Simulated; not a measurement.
**PdS$_{2}$: field-gradient calculation**

- system: PdS$_{2}$ (Pbca, 12 atoms in the cell)
- method: DFT, PBE, plane-wave PAW, default files, scalar-relativistic, no spin polarisation

The structure derives from an entry of the Crystallography Open Database. Figures and captions count atoms from 1; the log counts them from 0 in places.

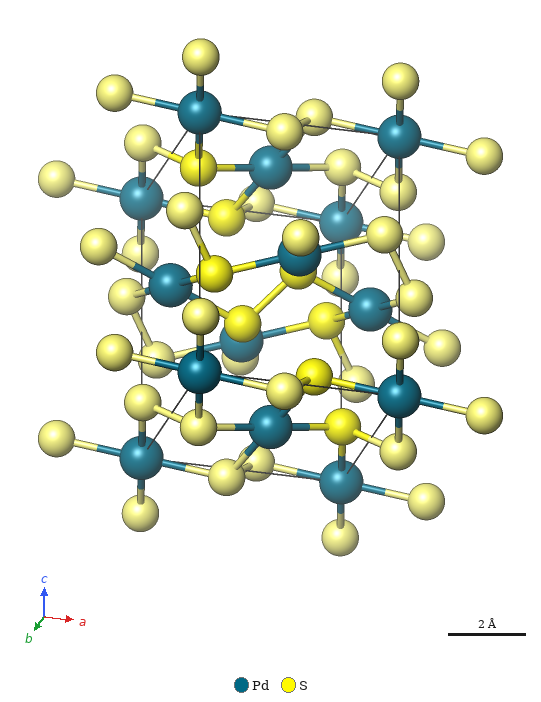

*The input geometry (ball-and-stick view of the cell of the calculation, seen at an oblique angle; neighbours outside the cell are drawn fainter).*

Results in brief:

```json
{"quantity": "outcome", "value": "converged"}
{"quantity": "space group (tolerance 0.01 Å)", "value": "Pbca (61)"}
{"quantity": "electrons treated", "value": "120"}
{"quantity": "free energy", "value": "−35110.9140 eV"}
{"quantity": "Fermi energy", "value": "10.069 eV"}
{"quantity": "pressure", "value": "6.64 GPa"}
{"quantity": "field gradient V_zz (10²¹ V/m²)", "value": "Pd −7.33, Pd −7.33, Pd −7.33, Pd −7.33, S 17.45, S 17.45, S 17.45, S 17.45 (the first 8 of 12 sites)"}
{"quantity": "largest force (length of the vector)", "value": "0.796 eV/Å"}
{"quantity": "hardware", "value": "1 thread of Arm Neoverse V2, 128 GiB of memory available, shared host"}
{"quantity": "wall time", "value": "35 s"}
{"quantity": "peak memory", "value": "0.63 GiB"}
```

Remarks:

Warnings of the run: the field gradients leave out spin–orbit coupling. The cell is under a pressure of 6.6 GPa at this level, so it is not at its equilibrium volume.

Input:
```yaml
crystal:
  lattice:
    - [5.46, 0.0, 0.0]
    - [0.0, 5.541, 0.0]
    - [0.0, 0.0, 7.531]
  atoms:
    - { symbol: Pd, position: [0.0, 0.0, 0.0] }
    - { symbol: Pd, position: [0.5, 0.0, 0.5] }
    - { symbol: Pd, position: [0.5, 0.5, 0.0] }
    - { symbol: Pd, position: [0.0, 0.5, 0.5] }
    - { symbol: S, position: [0.107, 0.112, 0.425] }
    - { symbol: S, position: [0.393, 0.888, 0.925] }
    - { symbol: S, position: [0.607, 0.388, 0.575] }
    - { symbol: S, position: [0.893, 0.612, 0.075] }
    - { symbol: S, position: [0.893, 0.888, 0.575] }
    - { symbol: S, position: [0.607, 0.112, 0.075] }
    - { symbol: S, position: [0.393, 0.612, 0.425] }
    - { symbol: S, position: [0.107, 0.388, 0.925] }
kpoints:
  mp_grid: { grid: [5, 5, 4] }
scf:
  occupations: { method: fermi_dirac, width: 0.02 }
hamiltonian:
  xc: pbe
  pseudopotentials: { kind: paw }
output:
  forces: true
  stress: true
  populations: true
  efg:
    quadrupole_moments_barn: { Pd: 0.66, S: -0.0694 }
    contact_densities: true
```

Command:
```bash
dft run input.yaml --threads 1 --pin off --max-ram 2560MiB --backend cpu --events-out ev --progress --plain --runs-dir out
```

Output:
```
Pd: output.efg is read without spin–orbit coupling, which moves field gradients at and beside such atoms by some per cent and up to a factor of two; PAW files take it under magnetization.noncollinear and magnetization.spin_orbit
Engine: dft, aarch64-unknown-linux-gnu
Pseudopotentials: kind: paw
Pseudopotential: Pd, paw, valence charge 18, recommended cutoff 420 eV (normal), Pd.paw
Pseudopotential: S, paw, valence charge 6, recommended cutoff 420 eV (normal), S.paw
Functional definition: PBE
  parameter kappa = 0.804
  parameter beta = 0.06672455060314922
  exchange = pbe_x(kappa = kappa, mu = beta*pi^2/3)
  correlation = pbe_c(beta = beta)
Crystal: 12 atoms, lattice volume = 227.842 Å³
Basis set: ecut = 420 eV, 4449 PW (Γ), exchange–correlation on 80×80×108 points (8 copies of the dense FFT grid, shifted against one another)
Bands: 72, of which v1, the nominal top of the filled ones, is band 60 counted from 1 (59 counted from 0)
Symmetry: 8 space group operations
Space group: Pbca (ITA 61), of the structure as read, at distance tolerance 6.1e-5 Å
k-points: 27 of 100
Non-local potential: Pd, projectors of the file, l = 0: 2, l = 1: 2, l = 2: 2, l = 3: 1
Non-local potential: S, projectors of the file, l = 0: 2, l = 1: 2, l = 2: 2
PAW form: soft (Blöchl's): semilocal exchange-correlation on the pseudo side does not see the compensation charge
PAW one-centre angular grid: Pd, 590 points (default); XC on 64 Gauss nodes
PAW one-centre angular grid: S, 110 points (default); XC on 64 Gauss nodes
Initial density: superposition of atomic densities (neutral atoms: chi_scale 0, normalization atom), corrected by the library's trained network
Initial wavefunctions: pseudopotential atomic-orbital guess
Functional: x = pbe(κ = 0.804, μ = 0.2195149727645171), c = pbe(β = 0.06672455060314922)
SCF iter   1: F=—  HF=-35110.921852 eV  |F-HF|=—  |Δ(HF+E_count)|=         —  Δρ=4.95e-3  dr2=3.23e-2  ethr=1.77e-3  ⟨swp⟩=6.3  Hψ=7814  notcnv=0  defer=7
preconditioner: auto → Resta (q_TF=auto, 2.452 Å⁻¹)  ε∞=8.2  [insulator: Δε(μ)=0.057 eV  Ē_g=8.607 eV  σ=0.020 eV  W_gap=0.54  n_scr=56 (ndim 8)  ℏωp=23.1 eV  f_vac=0.022  D(μ)=0.60/eV (n_scr^D=0)  ε∞_Penn≈8.2]
SCF iter   2: F=—  HF=-35110.914305 eV  |F-HF|=—  |Δ(HF+E_count)|=   7.55e-3  Δρ=2.36e-3  dr2=7.59e-3  ethr=2.69e-5  ⟨swp⟩=2.8  Hψ=3764  notcnv=0  defer=108
SCF iter   3: F=—  HF=-35110.914241 eV  |F-HF|=—  |Δ(HF+E_count)|=   6.49e-5  Δρ=9.99e-4  dr2=2.38e-3  ethr=6.32e-6  ⟨swp⟩=2.0  Hψ=3116  notcnv=0  defer=108
SCF iter   4: F=—  HF=-35110.913917 eV  |F-HF|=—  |Δ(HF+E_count)|=   3.24e-4  Δρ=2.14e-4  dr2=8.17e-5  ethr=1.99e-6  ⟨swp⟩=2.0  Hψ=2546  notcnv=0  defer=108
SCF iter   5: F=—  HF=-35110.914012 eV  |F-HF|=—  |Δ(HF+E_count)|=   9.56e-5  Δρ=5.53e-5  dr2=5.44e-6  ethr=6.81e-8  ⟨swp⟩=2.0  Hψ=2918  notcnv=0  defer=108
SCF iter   6: F=—  HF=-35110.914017 eV  |F-HF|=—  |Δ(HF+E_count)|=   4.59e-6  Δρ=1.18e-5  dr2=2.51e-7  ethr=4.54e-9  ⟨swp⟩=2.0  Hψ=2990  notcnv=0  defer=108
SCF iter   7: F=-35110.914017 eV  HF=-35110.914017 eV  |F-HF|=1.02e-8  |Δ(HF+E_count)|=   3.23e-7  Δρ=2.14e-6  dr2=1.00e-8  ethr=8.33e-11  ⟨swp⟩=9.8  Hψ=8203  notcnv=0
SCF 1 converged in 7 iterations: F = -35110.914017 eV  dr2 = 1.00e-8
  greatest PAW one-centre occupation: 0.999 electrons in one spin orbital (limit 2), on the Pd atom at site 2 (counted from 0), in its partial waves of l = 0
SCF converged after 7 iterations
Free energy (F): -35110.914017 eV
Harris-Foulkes:  -35110.914017 eV  (|F-HF|=1.02e-8)
Internal energy: -35110.912829 eV  (E = F + TS)
E sigma→0 (E₀):  -35110.913423 eV
Entropy (-TS):   -0.001188 eV (-0.099 meV/atom)
Fermi energy:    10.069217 eV
--- Per-component energies (eV) ---
  E_band       = -1234.792270
  E_kinetic    = 2920.250950
  E_local      = -12857.899659  (includes V_loc(G=0)·N_el)
  E_nonlocal   = 1095.727467
  E_hartree    = 5257.401769
  E_xc         = -1454.440670
  E_vxc        = -1550.053478  (∫ρ·V_xc dr)
  E_paw        = -19803.338008  (= ΣΔE_a)
  E_vpaw       = -1357.623654  (= ΣTr[D̂ρ^β])
  E_aug_tail   = 0.000816  (compensation charges beyond the density's cutoff)
  E_ewald      = -10268.615496
  E_smearing   = -0.001188  (= −TS)
  E_closure    = -0.000000  (closes the sum)
  Σ components = -35110.914017   (vs F -35110.914017, Δ=0.00e0)
--- Forces (eV/Å), atoms counted from 1 ---
  atom   1  Pd     0.00000000     0.00000000    -0.00000000
  atom   2  Pd     0.00000000     0.00000000     0.00000000
  atom   3  Pd    -0.00000000    -0.00000000     0.00000000
  atom   4  Pd     0.00000000    -0.00000000     0.00000000
  atom   5  S      0.20950910     0.21340721    -0.73809537
  atom   6  S     -0.20950910    -0.21340721    -0.73809537
  atom   7  S      0.20950910    -0.21340721     0.73809537
  atom   8  S     -0.20950910     0.21340721     0.73809537
  atom   9  S     -0.20950910    -0.21340721     0.73809537
  atom  10  S      0.20950910     0.21340721     0.73809537
  atom  11  S     -0.20950910     0.21340721    -0.73809537
  atom  12  S      0.20950910    -0.21340721    -0.73809537
  max |Σ_I F_I| component: 2.22e-16 eV/Å
--- Stress (GPa, compression-positive) ---
        7.772854       0.000000       0.000000
        0.000000       7.523097       0.000000
        0.000000       0.000000       4.611319
  P = ⅓ Tr σ = 6.6358 GPa (66.358 kbar)
--- PAW observables at the nuclei: V_zz in 10²¹ V/m², potentials from the cell's mean, atoms counted from 1 ---
  atom   1  Pd V_zz =    -7.329266   η = 0.1279   by run symmetry: allowed   C_q = -116.9658 MHz
            electrostatic potential = -7244.193701 V   contact ρ = 865657.349112 e/Å³
  atom   2  Pd V_zz =    -7.329266   η = 0.1279   by run symmetry: allowed   C_q = -116.9658 MHz
            electrostatic potential = -7244.193701 V   contact ρ = 865657.349112 e/Å³
  atom   3  Pd V_zz =    -7.329266   η = 0.1279   by run symmetry: allowed   C_q = -116.9658 MHz
            electrostatic potential = -7244.193701 V   contact ρ = 865657.349112 e/Å³
  atom   4  Pd V_zz =    -7.329266   η = 0.1279   by run symmetry: allowed   C_q = -116.9658 MHz
            electrostatic potential = -7244.193701 V   contact ρ = 865657.349112 e/Å³
  atom   5  S  V_zz =   +17.451786   η = 0.6236   by run symmetry: allowed   C_q = -29.2856 MHz
            electrostatic potential = -1634.115099 V   contact ρ = 19771.355099 e/Å³
  atom   6  S  V_zz =   +17.451786   η = 0.6236   by run symmetry: allowed   C_q = -29.2856 MHz
            electrostatic potential = -1634.115099 V   contact ρ = 19771.355099 e/Å³
  atom   7  S  V_zz =   +17.451786   η = 0.6236   by run symmetry: allowed   C_q = -29.2856 MHz
            electrostatic potential = -1634.115099 V   contact ρ = 19771.355099 e/Å³
  atom   8  S  V_zz =   +17.451786   η = 0.6236   by run symmetry: allowed   C_q = -29.2856 MHz
            electrostatic potential = -1634.115099 V   contact ρ = 19771.355099 e/Å³
  atom   9  S  V_zz =   +17.451786   η = 0.6236   by run symmetry: allowed   C_q = -29.2856 MHz
            electrostatic potential = -1634.115099 V   contact ρ = 19771.355099 e/Å³
  atom  10  S  V_zz =   +17.451786   η = 0.6236   by run symmetry: allowed   C_q = -29.2856 MHz
            electrostatic potential = -1634.115099 V   contact ρ = 19771.355099 e/Å³
  atom  11  S  V_zz =   +17.451786   η = 0.6236   by run symmetry: allowed   C_q = -29.2856 MHz
            electrostatic potential = -1634.115099 V   contact ρ = 19771.355099 e/Å³
  atom  12  S  V_zz =   +17.451786   η = 0.6236   by run symmetry: allowed   C_q = -29.2856 MHz
            electrostatic potential = -1634.115099 V   contact ρ = 19771.355099 e/Å³
--- Band table (eV; the first three rows and the last of 27) ---
  k-point 0: bands = ["-75.2833", "-75.2833", "-75.2831", "-75.2831", "-41.3301", "-41.3300", "-41.3263", "-41.3263", "-41.3005", "-41.3004", "-41.2966", "-41.2965", "-40.4538", "-40.4534", "-40.4530", "-40.4530", "-6.9821", "-6.7310", "-6.0259", "-6.0146", "-2.3465", "-2.1585", "-2.0244", "-1.8064", "2.1441", "2.1856", "3.1792", "3.3238", "3.5993", "3.6258", "3.9500", "4.0608", "4.1188", "4.1781", "4.3063", "4.3872", "5.2494", "5.3399", "5.4341", "5.5733", "5.7194", "5.8119", "6.0181", "6.1385", "6.1513", "6.1611", "6.3811", "6.4690", "6.6752", "6.7438", "6.7975", "6.8953", "7.1293", "7.5198", "7.6345", "7.8250", "8.6945", "8.8014", "8.8443", "10.0828", "11.2399", "11.3511", "11.5257", "11.9352", "12.0911", "12.2884", "12.3115", "12.9637", "14.3893", "14.5568", "14.6533", "14.8535"]
  k-point 1: bands = ["-75.2833", "-75.2833", "-75.2831", "-75.2831", "-41.3301", "-41.3300", "-41.3263", "-41.3263", "-41.3005", "-41.3005", "-41.2966", "-41.2965", "-40.4537", "-40.4534", "-40.4530", "-40.4530", "-6.9473", "-6.7698", "-6.0237", "-6.0157", "-2.3148", "-2.1820", "-1.9957", "-1.8418", "2.1522", "2.1815", "3.1457", "3.2558", "3.5957", "3.6170", "4.0186", "4.0773", "4.0780", "4.2317", "4.3218", "4.3629", "5.2905", "5.2981", "5.3194", "5.6277", "5.6699", "5.8648", "5.8770", "6.1099", "6.1566", "6.1742", "6.4430", "6.4718", "6.7198", "6.8063", "6.8367", "6.8763", "7.3359", "7.7659", "7.8030", "7.9162", "8.6717", "8.6985", "8.7122", "9.6754", "11.0592", "11.1324", "11.6634", "11.9157", "11.9812", "12.0602", "12.5193", "12.9053", "14.2763", "14.2896", "14.6968", "15.5558"]
  k-point 2: bands = ["-75.2833", "-75.2833", "-75.2831", "-75.2831", "-41.3301", "-41.3301", "-41.3263", "-41.3263", "-41.3005", "-41.3005", "-41.2966", "-41.2966", "-40.4536", "-40.4536", "-40.4530", "-40.4530", "-6.8606", "-6.8606", "-6.0192", "-6.0192", "-2.2443", "-2.2443", "-1.9220", "-1.9220", "2.1688", "2.1688", "3.1547", "3.1547", "3.6024", "3.6024", "4.0138", "4.0138", "4.2668", "4.2668", "4.3046", "4.3046", "5.2353", "5.2353", "5.4693", "5.4693", "5.7414", "5.7414", "5.9926", "5.9926", "6.1670", "6.1670", "6.4735", "6.4735", "6.8093", "6.8093", "6.8565", "6.8565", "7.7820", "7.7820", "8.1441", "8.1441", "8.4438", "8.4438", "8.9766", "8.9766", "10.9266", "10.9266", "11.8071", "11.8071", "11.9066", "11.9066", "12.7334", "12.7334", "14.1479", "14.1479", "15.1989", "15.1989"]
  k-point 26: bands = ["-75.2833", "-75.2833", "-75.2832", "-75.2832", "-41.3286", "-41.3286", "-41.3282", "-41.3282", "-41.2986", "-41.2986", "-41.2982", "-41.2982", "-40.4533", "-40.4533", "-40.4533", "-40.4533", "-6.2470", "-6.2470", "-6.1498", "-6.1498", "-2.8059", "-2.8059", "-2.7589", "-2.7589", "2.3977", "2.3977", "2.4927", "2.4927", "3.5814", "3.5814", "3.9232", "3.9232", "4.1395", "4.1395", "4.2500", "4.2500", "5.9690", "5.9690", "5.9965", "5.9965", "6.5482", "6.5482", "6.6916", "6.6916", "6.7988", "6.7988", "7.0620", "7.0620", "7.2101", "7.2101", "7.4790", "7.4790", "7.7070", "7.7070", "8.0358", "8.0358", "8.1978", "8.1978", "8.3490", "8.3490", "10.2559", "10.2559", "10.3368", "10.3368", "12.6847", "12.6847", "12.8591", "12.8591", "14.2799", "14.2799", "14.5502", "14.5502"]
--- Löwdin populations: 12 sites ---
  site symbol       q [e]
     0     Pd     17.1113
     1     Pd     17.1113
     2     Pd     17.1113
     3     Pd     17.1113
     4      S      6.2689
     5      S      6.2689
     6      S      6.2689
     7      S      6.2689
     8      S      6.2689
     9      S      6.2689
    10      S      6.2689
    11      S      6.2689
  spilling = 0.011698 (of n_electrons = 120.000000)
```

File populations.tsv:
```
# site	symbol	l	j	q
# orbitals = lowdin
# n_electrons = 120.000000
# spilling = 0.011698
0	Pd	0_4S	-	1.997506
0	Pd	1_4P	-	5.997086
0	Pd	2_4D	-	9.116661
1	Pd	0_4S	-	1.997506
1	Pd	1_4P	-	5.997086
1	Pd	2_4D	-	9.116661
2	Pd	0_4S	-	1.997506
2	Pd	1_4P	-	5.997086
2	Pd	2_4D	-	9.116661
3	Pd	0_4S	-	1.997506
3	Pd	1_4P	-	5.997086
3	Pd	2_4D	-	9.116661
4	S	0_3S	-	1.850917
4	S	1_3P	-	4.417982
5	S	0_3S	-	1.850917
5	S	1_3P	-	4.417982
6	S	0_3S	-	1.850917
6	S	1_3P	-	4.417982
7	S	0_3S	-	1.850917
7	S	1_3P	-	4.417982
8	S	0_3S	-	1.850917
8	S	1_3P	-	4.417982
9	S	0_3S	-	1.850917
9	S	1_3P	-	4.417982
10	S	0_3S	-	1.850917
10	S	1_3P	-	4.417982
11	S	0_3S	-	1.850917
11	S	1_3P	-	4.417982
```

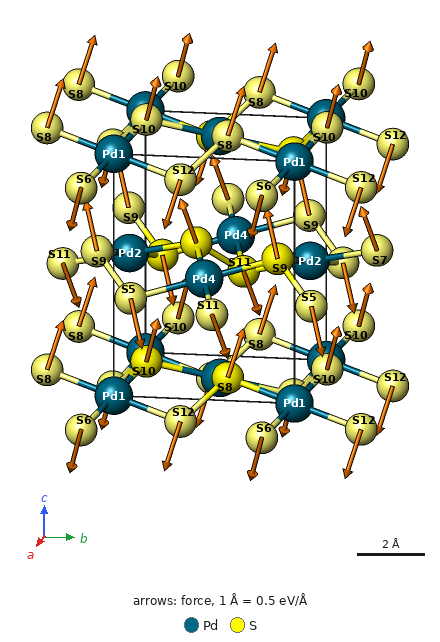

*Forces on the atoms as orange arrows (ball-and-stick view of the cell of the calculation, seen slightly off an axis; neighbours outside the cell are drawn fainter; atoms are numbered from 1 in the order of the input).*

The largest act on all 8 S atoms (0.80 eV/Å). The geometry is not a stationary point of this energy.
